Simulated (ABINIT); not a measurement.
# Quasiparticle gap of PbSe (Clausthalite) in ABINIT, part 3 of 3

Wanted: ground state, empty states, screening and self-energy for PbSe (Clausthalite).

ABINIT 10.8.3; PBE and many-body steps on it, plane waves. Known limits of the many-body steps: not at the basis limit; model gap, bands may invert with spin-orbit coupling; screening runs away on this mesh; no spin-orbit coupling; coarse k mesh.

So far. Step 4 (Empty states on the mesh, 4×4×4 mesh, 167 bands): On this mesh the gap is 0.296 eV. Step 5 (Screening, 4×4×4 mesh, 153 bands, screening to 163.3 eV): Local fields lower ε∞ by 8 %. The value itself is an artefact of the mesh, where one narrow direct gap carries too much weight.

## (6) Self-energy, 4×4×4 mesh, 153 bands, screening to 163.3 eV

The self-energy is evaluated for the states that the input lists, and the levels follow from it, in one-shot runs by the linearised quasiparticle equation.

This step: G0W0 on PBE, plane waves, norm-conserving pseudopotentials.

Contents of run.abi:

```
acell 3*1.0 Angstrom
rprim 
  -0.000000000000 3.060650000000 3.060650000000
  3.060650000000 -0.000000000000 3.060650000000
  3.060650000000 3.060650000000 -0.000000000000
ntypat 2
znucl 82 34
natom 2
typat 1 2
xred 
  0.000000000000 0.000000000000 0.000000000000
  0.500000000000 0.500000000000 0.500000000000
pp_dirpath "pseudos"
pseudos "Pb.upf, Se.upf"
ecut 48
ngkpt 4 4 4
nshiftk 1
shiftk 0 0 0
kptopt 1
chksymbreak 0
istwfk *1
occopt 1
irdwfk 1
optdriver 4
nband 153
gwcalctyp 0
ecutsigx 48
symsigma 1
nkptgw 2
kptgw 
  0.5000000000 0.0000000000 0.0000000000
  0.0000000000 0.0000000000 0.0000000000
bdgw 
  21 26
  21 26
ecuteps 6
irdscr 1
ppmodel 1
indata_prefix "in"
outdata_prefix "out"
tmpdata_prefix "tmp"
```

On the command line:

```bash
OMP_NUM_THREADS=1 mpirun -n 8 abinit run.abi > log
```

Numbers of over 12 decimals in the logs are rounded to 6 here.

The log of the run:

```text
.Version 10.8.3 of ABINIT. v10.8.2 released Aug 2026.

 Symmetries : space group Fm -3 m (#225); Bravais cF (face-center cubic)
[... echo of the input left out ...]
== DATASET  1 ==================================================================
-   mpi_nproc: 8, omp_nthreads: 1 (-1 if OMP is not activated)

--- !DatasetInfo
iteration_state: {dtset: 1, }
dimensions: {natom: 2, nkpt: 8, mband: 153, nsppol: 1, nspinor: 1, nspden: 1, mpw: 6183, }
cutoff_energies: {ecut:  48.0, pawecutdg:  -1.0, }
electrons: {nelect:   4.60000000E+01, charge:   0.00000000E+00, occopt:   1.00000000E+00, tsmear:   1.00000000E-02, }

 SIGMA: Calculation of the GW corrections

 Based on a program developped by R.W. Godby, V. Olevano, G. Onida, and L. Reining.
 Incorporated in ABINIT by V. Olevano, G.-M. Rignanese, and M. Torrent.
.Using double precision arithmetic ; gwpc =  8

[... cell and pseudopotentials left out ...]
--------------------------------------------------------------------------------

 ==== K-mesh for the wavefunctions ====
 Number of points in the irreducible wedge :     8
[... list of points left out ...]
 Together with 48 symmetry operations and time-reversal symmetry
 yields    64 points in the full Brillouin Zone.

 ==== Q-mesh for screening function ====
 Number of points in the irreducible wedge :     8
[... list of points left out ...]
 Together with 48 symmetry operations and time-reversal symmetry
 yields    64 points in the full Brillouin Zone.

 vcoul_init : cutoff-mode = AUXILIARY_FUNCTION
 q-points for optical limit:   1
     1)      0.000010    0.000020    0.000030
 setmesh: FFT mesh size selected  =    54x   54x   54
          total number of points  =       157464

 Number of electrons calculated from density =   46.0000; Expected =   46.0000
 average of density, n =  0.118875
 r_s =    1.2617
 omega_plasma =   33.2584 [eV]

 === KS Band Gaps ===
  >>>> For spin  1
   Minimum direct gap =   0.2959 [eV], located at k-point      :   0.5000  0.0000  0.0000
   Fundamental gap    =   0.2959 [eV], Top of valence bands at :   0.5000  0.0000  0.0000
                                       Bottom of conduction at :   0.5000  0.0000  0.0000
 SIGMA fundamental parameters:
 PLASMON POLE MODEL  1
 number of plane-waves for SigmaX                 6183
 number of plane-waves for SigmaC and W            283
 number of plane-waves for wavefunctions          6183
 number of bands                                   153
 number of independent spin polarizations            1
 number of spinorial components                      1
 number of k-points in IBZ                           8
 number of q-points in IBZ                           8
 number of symmetry operations                      48
 number of k-points in BZ                           64
 number of q-points in BZ                           64
 number of frequencies for dSigma/dE                 9
 frequency step for dSigma/dE [eV]                0.25
 number of omega for Sigma on real axis              0
 max omega for Sigma on real axis  [eV]           0.00
 zcut for avoiding poles [eV]                     0.10

 EPSILON^-1 parameters (SCR file):
 dimension of the eps^-1 matrix on file            283
 dimension of the eps^-1 matrix used               283
 number of plane-waves for wavefunctions          6183
 number of bands                                   153
 number of q-points in IBZ                           8
 number of frequencies                               2
 number of real frequencies                          1
 number of imag frequencies                          1

 matrix elements of self-energy operator (all in [eV])

 Perturbative Calculation

--- !SelfEnergy_ee
iteration_state: {dtset: 1, }
kpoint     : [   0.500,    0.000,    0.000, ]
spin       : 1
KS_gap     :    0.296
QP_gap     :    0.345
Delta_QP_KS:    0.049
data: !SigmaeeData |
     Band     E0 <VxcDFT>   SigX SigC(E0)      Z dSigC/dE  Sig(E)    E-E0       E
       21   5.727 -13.877 -16.260   1.803   0.786  -0.272 -14.333  -0.456   5.270
       22   5.727 -13.877 -16.260   1.803   0.786  -0.272 -14.333  -0.456   5.270
       23   7.196 -14.437 -15.504   0.761   0.798  -0.253 -14.682  -0.245   6.951
       24   7.492 -10.428  -7.248  -3.420   0.813  -0.231 -10.623  -0.195   7.296
       25   8.899 -10.877  -7.330  -3.632   0.811  -0.234 -10.946  -0.069   8.830
       26   8.899 -10.877  -7.330  -3.632   0.811  -0.234 -10.946  -0.069   8.830

--- !SelfEnergy_ee
iteration_state: {dtset: 1, }
kpoint     : [   0.000,    0.000,    0.000, ]
spin       : 1
KS_gap     :    6.592
QP_gap     :    7.184
Delta_QP_KS:    0.592
data: !SigmaeeData |
     Band     E0 <VxcDFT>   SigX SigC(E0)      Z dSigC/dE  Sig(E)    E-E0       E
       21   5.319 -13.402 -15.941   1.935   0.784  -0.276 -13.875  -0.473   4.846
       22   5.319 -13.402 -15.941   1.935   0.784  -0.276 -13.875  -0.473   4.846
       23   5.319 -13.402 -15.941   1.935   0.784  -0.276 -13.875  -0.473   4.846
       24  11.911 -12.072  -7.231  -4.692   0.794  -0.259 -11.954   0.119  12.029
       25  11.911 -12.072  -7.231  -4.692   0.794  -0.259 -11.954   0.119  12.029
       26  11.911 -12.072  -7.231  -4.692   0.794  -0.259 -11.954   0.119  12.029

== END DATASET(S) ==============================================================
================================================================================

 -outvars: echo values of variables after computation  --------
           etotal      0.0000000000E+00
            nband         153
             nkpt           8
          spgroup         225
 [... the other variables as echoed above ...]

 Calculation completed.
```

It took 25 s on 8 MPI ranks of Arm Neoverse N1, shared host; peak memory 2.6 GiB; 3.3 min of CPU time.

Numbers from this step:

* G0W0 gap on the points computed: 0.3450 eV
* starting gap on the mesh: 0.2961 eV
* k of the valence top: 0.5, 0, 0
* k of the conduction bottom: 0.5, 0, 0
* Z at the valence top: 0.798
* Z at the conduction bottom: 0.813
* least direct G0W0 gap on the computed points: 0.3450 eV

The gap on the mesh goes from 0.30 eV to 0.35 eV, a correction of +0.05 eV.

Limits: finite bands, cutoff and mesh; model gap, bands may invert with spin-orbit coupling; no spin-orbit coupling; coarse k mesh. v1 is the top filled band, c1 the lowest empty one. The levels before and after the correction (eV, zero at the valence-band top of each column):

```
           conduction bottom  valence top
Kohn-Sham               0.30         0.00
     G0W0               0.34         0.00
```

```csv
,level,energy (eV)
Kohn-Sham,(0.5 0 0) v3-v2,-1.469
Kohn-Sham,(0.5 0 0) v1,0.000
Kohn-Sham,(0.5 0 0) c1,0.296
Kohn-Sham,(0.5 0 0) c2-c3,1.703
G0W0,(0.5 0 0) v3-v2,-1.681
G0W0,(0.5 0 0) v1,0.000
G0W0,(0.5 0 0) c1,0.345
G0W0,(0.5 0 0) c2-c3,1.879
```

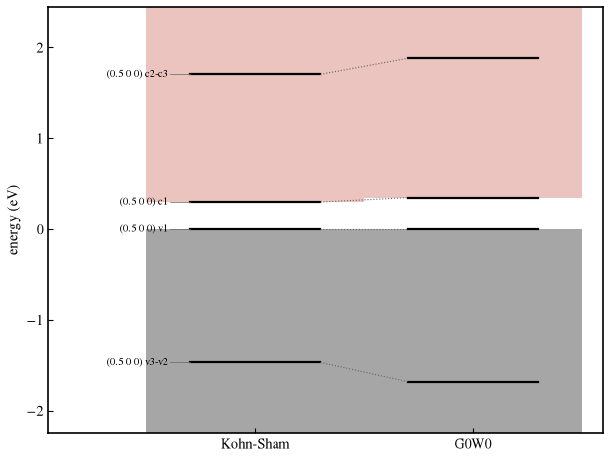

Levels before and after the correction. Shaded: valence and conduction bands.

## (7) Where the time went

Times are wall times on 8 MPI ranks of Arm Neoverse N1, shared host, good to a factor of about two.

| step | time | share | memory (GiB) |
| --- | --- | --- | --- |
| ground state | 31 s | 10 % | 0.78 |
| bands along the symmetry lines | 51 s | 16 % | 0.7 |
| empty states on the mesh | 71 s | 22 % | 0.79 |
| screening | 2.3 min | 44 % | 3.0 |
| self-energy | 25 s | 8 % | 2.6 |

## (8) Outcome

```
PBE gap              : 0.30 eV, direct
G0W0 gap on the mesh : 0.35 eV
GW settings          : 4×4×4 mesh, 153 bands, screening to 163.3 eV, Godby-Needs plasmon pole
known limits         : not at the basis limit; model gap, bands may invert with spin-orbit coupling; screening runs away on this mesh; no spin-orbit coupling; coarse k mesh
```

G0W0 moves the gap on the mesh from 0.30 eV to 0.35 eV (+0.05 eV), with Z of 0.80 and 0.81 at the edges. Local fields lower the RPA ε∞ on this mesh from 117.04 to 107.14. Only 2 of the mesh's irreducible points were corrected, so a valley elsewhere could overtake. The dearest step here is «screening». Bands and cutoff are finite, so the gap is not at the basis limit. The miss can reach some tenths of an eV and take either sign; the mesh is an error of its own. In the G0W0 run levels were corrected at 2 k points alone, so a gap called «on the mesh» is the least over those, and an edge elsewhere would be missed. The 4×4×4 mesh is coarse for this cell, which bears on the long-range parts of exchange and screening. Where an edge is built on 6p states of lead, bismuth or thallium, scalar-relativistic gaps usually stand too wide, by a few tenths to over one eV. With atoms this heavy and so narrow a gap, spin-orbit coupling can invert the bands. These scalar-relativistic gaps are then model values, not to be set against experiment, and a spin-orbit change taken from DFT can't simply be added. On this mesh the RPA ε∞ passes 90, more than nearly any semiconductor shows; a coarse mesh does this where one point with a narrow direct gap carries much weight. The screening is then too strong, and the G0W0 gap should not be taken as the material's.

[Paths, hosts, dates, memory and timing lines, banners, echoed tables and standing remarks are left out of the program output.]

[Logs are printed without paths, hosts, clocks, repeated set-up lines and the standing remarks that a program may print on its own settings, such as how far it seeks lower states.]

[Runs of the session that timed out or met a known fault of the program may be left out.]

[Hosts, paths, dates, database ids (printed as entryN), source tags and the programs' standing remarks are cut or masked in the printed files.]

[G0W0 gaps are taken among the corrected bands and points alone; a level outside them can change the order at an edge.]

[Where the unnamed code stands beside ABINIT at settings called matched, ABINIT's density can come from a denser mesh and the files from another edition; pairs whose starting gaps differed by over 0.03 eV were left out, so agreement reads better than it is.]
